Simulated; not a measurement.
# Preparing B (R-3m) as a host crystal, part 3 of 3

Aim: the runs on the perfect crystal B (R-3m) that a defect calculation needs first.

Plane-wave PAW DFPT, PBEsol; dielectric tensors, Born charges and zone-centre modes of the host; PAW set soft_1 (the session's first sound run).

So far. Step 2 (Dielectric tensors of the host): The principal values of the electronic dielectric tensor are 7.74, 10.40 and 10.40. The principal values of the static dielectric tensor are 7.78, 10.57 and 10.57.

### 6. Defect free supercell relaxed from displaced atoms

This step: plane-wave PAW DFT, PBEsol; relaxation of the defect-free supercell from random displacements, a test of the host's stability; PAW set soft_1.

Contents of pristine.rattled/input.yaml:

```yaml
crystal:
  lattice:
    - [4.8762878501, 2.8153261029, 8.3328661714]
    - [-4.8762878501, 2.8153261029, 8.3328661714]
    - [0.0, -5.6306522058, 8.3328661714]
  atoms:
    - { symbol: B, position: [0.0053085715, 0.3269115086, 0.0053085715] }
    - { symbol: B, position: [0.0053085715, 0.0053085715, 0.3269115086] }
    - { symbol: B, position: [0.3269115086, 0.0053085715, 0.0053085715] }
    - { symbol: B, position: [0.1730884914, 0.4946914285, 0.4946914285] }
    - { symbol: B, position: [0.4946914285, 0.1730884914, 0.4946914285] }
    - { symbol: B, position: [0.4946914285, 0.4946914285, 0.1730884914] }
    - { symbol: B, position: [0.1107941732, 0.3149040597, 0.1107941732] }
    - { symbol: B, position: [0.1107941732, 0.1107941732, 0.3149040597] }
    - { symbol: B, position: [0.3149040597, 0.1107941732, 0.1107941732] }
    - { symbol: B, position: [0.1850959403, 0.3892058268, 0.3892058268] }
    - { symbol: B, position: [0.3892058268, 0.1850959403, 0.3892058268] }
    - { symbol: B, position: [0.3892058268, 0.3892058268, 0.1850959403] }
    - { symbol: B, position: [0.0053085715, 0.3269115086, 0.5053085715] }
    - { symbol: B, position: [0.0053085715, 0.0053085715, 0.8269115086] }
    - { symbol: B, position: [0.3269115086, 0.0053085715, 0.5053085715] }
    - { symbol: B, position: [0.1730884914, 0.4946914285, 0.9946914285] }
    - { symbol: B, position: [0.4946914285, 0.1730884914, 0.9946914285] }
    - { symbol: B, position: [0.4946914285, 0.4946914285, 0.6730884914] }
    - { symbol: B, position: [0.1107941732, 0.3149040597, 0.6107941732] }
    - { symbol: B, position: [0.1107941732, 0.1107941732, 0.8149040597] }
    - { symbol: B, position: [0.3149040597, 0.1107941732, 0.6107941732] }
    - { symbol: B, position: [0.1850959403, 0.3892058268, 0.8892058268] }
    - { symbol: B, position: [0.3892058268, 0.1850959403, 0.8892058268] }
    - { symbol: B, position: [0.3892058268, 0.3892058268, 0.6850959403] }
    - { symbol: B, position: [0.0053085715, 0.8269115086, 0.0053085715] }
    - { symbol: B, position: [0.0053085715, 0.5053085715, 0.3269115086] }
    - { symbol: B, position: [0.3269115086, 0.5053085715, 0.0053085715] }
    - { symbol: B, position: [0.1730884914, 0.9946914285, 0.4946914285] }
    - { symbol: B, position: [0.4946914285, 0.6730884914, 0.4946914285] }
    - { symbol: B, position: [0.4946914285, 0.9946914285, 0.1730884914] }
[... 60 atom lines left out ...]
    - { symbol: B, position: [0.6107941732, 0.8149040597, 0.6107941732] }
    - { symbol: B, position: [0.6107941732, 0.6107941732, 0.8149040597] }
    - { symbol: B, position: [0.8149040597, 0.6107941732, 0.6107941732] }
    - { symbol: B, position: [0.6850959403, 0.8892058268, 0.8892058268] }
    - { symbol: B, position: [0.8892058268, 0.6850959403, 0.8892058268] }
    - { symbol: B, position: [0.8892058268, 0.8892058268, 0.6850959403] }
basis:
  ecutwfc: 420
  xc_grid: 2
hamiltonian:
  xc: pbesol
  pseudopotentials: { kind: paw, paw: { folder: soft_1 }, xc_functional: pbe }
kpoints:
  mp_grid: { grid: [1, 1, 1], shift: [0.25, 0.25, 0.25] }
scf:
  occupations: { method: fermi_dirac, width: 0.01 }
  max_iter: 80
output:
  forces: true
relax:
  f_tol: 0.01
  max_steps: 120
  random_displacement: { amplitude: 0.08, seed: 5746 }
checkpoint:
  write: "../pristine.rattled.run"
  compress: false
  write_wavefunctions: false
  write_every: 100000
```

Run with:

```console
$ dft run input.yaml --threads 4 --pin off --max-ram 7536MiB --backend cpu --events-out ev --progress --plain --runs-dir out
```

Numbers of over 12 decimals in the logs are rounded to 6 here.

Log:

```text
[...]
Crystal: 96 atoms, lattice volume = 686.379 Å³
Basis set: ecut = 420 eV, 13449 PW (Γ), exchange–correlation on 144×144×144 points (8 copies of the dense FFT grid, shifted against one another)
Bands: 240, of which v1, the nominal top of the filled ones, is band 144 counted from 1 (143 counted from 0)
Symmetry: 1 space group operations
k-points: 1
[...]
SCF iter   1: F=—  HF=-14685.846368 eV  |F-HF|=—  |Δ(HF+E_count)|=         —  Δρ=9.85e-2  dr2=1.03e2  ethr=3.10e-3  ⟨swp⟩=5.0  Hψ=972  notcnv=0  defer=72
[...]
SCF iter   8: F=-14648.450735 eV  HF=-14648.450735 eV  |F-HF|=5.47e-8  |Δ(HF+E_count)|=   4.06e-6  Δρ=4.15e-6  dr2=9.69e-8  ethr=8.68e-10  ⟨swp⟩=4.0  Hψ=674  notcnv=0
SCF 1 converged in 8 iterations: F = -14648.450735 eV  dr2 = 9.69e-8
[...]
relax step   1: F+E_penalty+E_count = -14648.45073485 eV  Δ(F+E_penalty+E_count) = +0.000e0 eV  max|allowed force component| = 3.265e0 eV/Å  Δτ_max = 0.0000 Å  (8 SCF iters, dr2 threshold 2.50e-6 eV, accepted)
[...]
relax step   2: F+E_penalty+E_count = -14653.34800442 eV  Δ(F+E_penalty+E_count) = -4.897e0 eV  max|allowed force component| = 1.659e0 eV/Å  Δτ_max = 0.0775 Å  (5 SCF iters, dr2 threshold 1.00e-4 eV, accepted)
relax step   3: F+E_penalty+E_count = -14655.40998451 eV  Δ(F+E_penalty+E_count) = -2.062e0 eV  max|allowed force component| = 1.744e-1 eV/Å  Δτ_max = 0.0738 Å  (5 SCF iters, dr2 threshold 1.00e-4 eV, accepted)
relax step   4: F+E_penalty+E_count = -14655.43373857 eV  Δ(F+E_penalty+E_count) = -2.375e-2 eV  max|allowed force component| = 2.691e-2 eV/Å  Δτ_max = 0.0173 Å  (5 SCF iters, dr2 threshold 1.90e-6 eV, accepted)
SCF iter   1: F=—  HF=-14655.434748 eV  |F-HF|=—  |Δ(HF+E_count)|=         —  Δρ=4.16e-4  dr2=1.08e-3  ethr=5.48e-6  ⟨swp⟩=2.0  Hψ=435  notcnv=0  defer=89
[...]
SCF iter   5: F=-14655.434608 eV  HF=-14655.434608 eV  |F-HF|=1.20e-10  |Δ(HF+E_count)|=   2.36e-8  Δρ=1.65e-6  dr2=1.46e-8  ethr=3.47e-11  ⟨swp⟩=4.0  Hψ=590  notcnv=0
SCF 5 converged in 5 iterations: F = -14655.434608 eV  dr2 = 1.46e-8
relax step   5: F+E_penalty+E_count = -14655.43460802 eV  Δ(F+E_penalty+E_count) = -8.694e-4 eV  max|allowed force component| = 7.648e-3 eV/Å  Δτ_max = 0.0051 Å  (5 SCF iters, accepted)
SCF converged after 5 iterations
Free energy (F): -14655.434608 eV
[...]
Internal energy: -14655.434608 eV  (E = F + TS)
E sigma→0 (E₀):  -14655.434608 eV
Fermi energy:    9.897498 eV
[...]
--- Forces (eV/Å), atoms counted from 1 ---
  atom   1  B     -0.00044538    -0.00158054    -0.00111209
  atom   2  B     -0.00533997     0.00003246     0.00162303
  atom   3  B      0.00131912    -0.00198984    -0.00065117
  atom   4  B     -0.00156020    -0.00296130     0.00260291
  atom   5  B     -0.00099588     0.00250426    -0.00066332
  atom   6  B     -0.00316516    -0.00144403    -0.00027445
  atom   7  B      0.00247352    -0.00356228    -0.00126346
  atom   8  B      0.00593731     0.00093150    -0.00089079
  atom   9  B      0.00140425     0.00015290    -0.00094221
  atom  10  B     -0.00542877     0.00049244     0.00080000
  atom  11  B     -0.00453048    -0.00165124     0.00176090
  atom  12  B     -0.00110943    -0.00208129     0.00222794
  atom  13  B      0.00075809     0.00359124    -0.00034059
  atom  14  B     -0.00062545     0.00071718    -0.00177373
  atom  15  B     -0.00247012     0.00352348     0.00130656
  atom  16  B      0.00136691    -0.00148118    -0.00058731
  atom  17  B     -0.00000871     0.00096899     0.00004367
  atom  18  B     -0.00537560     0.00147635     0.00218863
  atom  19  B     -0.00291627    -0.00465447    -0.00110177
  atom  20  B      0.00006166    -0.00118271    -0.00143641
  atom  21  B     -0.00205027     0.00364358    -0.00193694
  atom  22  B     -0.00193368     0.00277752    -0.00143063
  atom  23  B     -0.00425673    -0.00216914     0.00103911
  atom  24  B     -0.00257588     0.00354569     0.00171404
  atom  25  B     -0.00082376     0.00397360    -0.00038529
  atom  26  B      0.00129717     0.00443851    -0.00022712
  atom  27  B      0.00010071    -0.00086069    -0.00029228
  atom  28  B      0.00031352     0.00214350     0.00216852
  atom  29  B      0.00175489     0.00255075     0.00102397
  atom  30  B     -0.00019283    -0.00113907    -0.00151902
  atom  31  B      0.00263712     0.00554138    -0.00088959
  atom  32  B      0.00278592     0.00570491    -0.00190564
  atom  33  B     -0.00161515     0.00751791     0.00006765
  atom  34  B      0.00107173     0.00042907    -0.00071376
  atom  35  B      0.00306808     0.00160639     0.00003574
  atom  36  B      0.00050942     0.00078191    -0.00078398
  atom  37  B      0.00098763     0.00104066    -0.00126298
  atom  38  B      0.00285824    -0.00224296    -0.00069399
  atom  39  B     -0.00358778    -0.00235210    -0.00237245
  atom  40  B      0.00152913     0.00245293    -0.00011928
[...]
atom  85  B      0.00208948    -0.00034775     0.00047351
  atom  86  B      0.00105864     0.00139228     0.00026933
  atom  87  B      0.00337544     0.00351572    -0.00274475
  atom  88  B     -0.00142736     0.00058614     0.00192217
  atom  89  B      0.00130510    -0.00003023     0.00187942
  atom  90  B      0.00353947     0.00061456     0.00019601
  atom  91  B      0.00455771     0.00348580    -0.00230514
  atom  92  B     -0.00151585     0.00237208    -0.00278818
  atom  93  B     -0.00013162    -0.00264599    -0.00288714
  atom  94  B      0.00323206    -0.00067077     0.00072629
  atom  95  B     -0.00308341     0.00134689     0.00027023
  atom  96  B     -0.00451336     0.00063675     0.00082152
  max |Σ_I F_I| component: 1.09e-5 eV/Å
--- Relaxed structure (5 steps of the walk, 5 accepted, 0 SCFs on fresh bases) ---
  F+E_penalty+E_count = -14655.43460802 eV   max|allowed force component| = 7.648e-3 eV/Å
  atoms:
    - { symbol: B, position: [0.005669, 0.326483, 0.005700] }
    - { symbol: B, position: [0.005688, 0.005831, 0.326323] }
    - { symbol: B, position: [0.326257, 0.005874, 0.005727] }
    - { symbol: B, position: [0.173543, 0.494317, 0.494109] }
    - { symbol: B, position: [0.494098, 0.173695, 0.494192] }
    - { symbol: B, position: [0.494162, 0.494267, 0.173564] }
    - { symbol: B, position: [0.110349, 0.315556, 0.110476] }
    - { symbol: B, position: [0.110361, 0.110630, 0.315395] }
    - { symbol: B, position: [0.315330, 0.110623, 0.110434] }
    - { symbol: B, position: [0.184455, 0.389559, 0.389414] }
    - { symbol: B, position: [0.389376, 0.184602, 0.389462] }
    - { symbol: B, position: [0.389432, 0.389517, 0.184504] }
    - { symbol: B, position: [0.005638, 0.326456, 0.505756] }
    - { symbol: B, position: [0.005709, 0.005801, 0.826347] }
    - { symbol: B, position: [0.326247, 0.005824, 0.505778] }
    - { symbol: B, position: [0.173491, 0.494301, 0.994218] }
    - { symbol: B, position: [0.494131, 0.173697, 0.994156] }
    - { symbol: B, position: [0.494150, 0.494231, 0.673589] }
    - { symbol: B, position: [0.110469, 0.315524, 0.610391] }
    - { symbol: B, position: [0.110467, 0.110508, 0.815408] }
    - { symbol: B, position: [0.315319, 0.110569, 0.610506] }
    - { symbol: B, position: [0.184462, 0.389537, 0.889493] }
    - { symbol: B, position: [0.389425, 0.184624, 0.889409] }
    - { symbol: B, position: [0.389436, 0.389498, 0.684511] }
    - { symbol: B, position: [0.005610, 0.826439, 0.005802] }
    - { symbol: B, position: [0.005584, 0.505858, 0.326391] }
    - { symbol: B, position: [0.326262, 0.505833, 0.005766] }
    - { symbol: B, position: [0.173479, 0.994306, 0.494194] }
    - { symbol: B, position: [0.494057, 0.673698, 0.494243] }
    - { symbol: B, position: [0.494111, 0.994326, 0.173555] }
    - { symbol: B, position: [0.110282, 0.815509, 0.110586] }
    - { symbol: B, position: [0.110324, 0.610599, 0.315429] }
    - { symbol: B, position: [0.315315, 0.610500, 0.110564] }
    - { symbol: B, position: [0.184441, 0.889597, 0.389440] }
    - { symbol: B, position: [0.389314, 0.684663, 0.389505] }
    - { symbol: B, position: [0.389363, 0.889607, 0.184513] }
    - { symbol: B, position: [0.005661, 0.826469, 0.505729] }
    - { symbol: B, position: [0.005717, 0.505866, 0.826290] }
    - { symbol: B, position: [0.326297, 0.505842, 0.505725] }
    - { symbol: B, position: [0.173481, 0.994264, 0.994242] }
[...]
- { symbol: B, position: [0.505632, 0.826474, 0.505754] }
    - { symbol: B, position: [0.505623, 0.505878, 0.826348] }
    - { symbol: B, position: [0.826222, 0.505860, 0.505804] }
    - { symbol: B, position: [0.673512, 0.994290, 0.994167] }
    - { symbol: B, position: [0.994106, 0.673694, 0.994177] }
    - { symbol: B, position: [0.994084, 0.994312, 0.673583] }
    - { symbol: B, position: [0.610364, 0.815555, 0.610481] }
    - { symbol: B, position: [0.610342, 0.610634, 0.815416] }
    - { symbol: B, position: [0.815351, 0.610574, 0.610501] }
    - { symbol: B, position: [0.684418, 0.889567, 0.889459] }
    - { symbol: B, position: [0.889453, 0.684629, 0.889383] }
    - { symbol: B, position: [0.889389, 0.889551, 0.684505] }
```

It took 32 s on 4 threads of Arm Neoverse V1, shared host; peak memory 1.3 GiB; 2 min of CPU time.

Relaxation path:

```csv
step,energy less that of the first step (eV),largest force component (eV/Å)
1,0.0000,3.2649
2,-4.8973,1.6593
3,-6.9592,0.1744
4,-6.9830,0.0269
5,-6.9839,0.0076
```

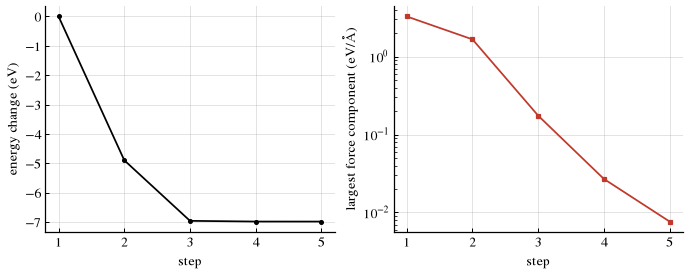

Energy and largest force along the relaxation.

The relaxation ends 73 meV an atom lower than the displaced start, with a largest force component of 0.0076 eV/Å.

### 7. What came out

| Quantity | Value |
| --- | --- |
| electronic dielectric constant | principal values (7.74, 10.40, 10.40) |
| static dielectric constant | principal values (7.78, 10.57, 10.57) |
| gap on the k-mesh of the response run (PBEsol) | 1.34 eV |
| supercell relaxed in its symmetry less the displaced and relaxed one | 0.000 eV |
| energy an atom at one point at (¼, ¼, ¼) less that on the dense mesh | 0.009 eV |

**Reading.** Step 5: First to last step the energy falls by 0.055 eV; the largest move, 0.007 Å, is that of B14 and 47 other atoms alike. Step 6: The energy fell by 6.984 eV from the randomly displaced start; against the sites as typed, B87 ends farthest off, by 0.01 Å. The displaced cell ends within 0.01 eV of the symmetric one relaxed in its symmetry, so no lower structure shows in this supercell. The k-mesh can miss the band edges, so this gap is an upper bound at this level. All at zero temperature.

[Logs are printed without paths, hosts, clocks, repeated set-up lines and the standing remarks that a program may print on its own settings, such as how far it seeks lower states.]

[Hosts, paths, dates, database ids (printed as entryN), source tags and the programs' standing remarks are cut or masked in the printed files.]

[Runs of the host that timed out are not shown.]

[For some hosts the program warned that the k-mesh of the response run may be too coarse for force constants and the static dielectric constant; such warnings are not always shown.]

[The program warned that the k-mesh of a response run behind this text may be too coarse: force constants, and the static dielectric constant and all else formed from them, are not shown converged.]
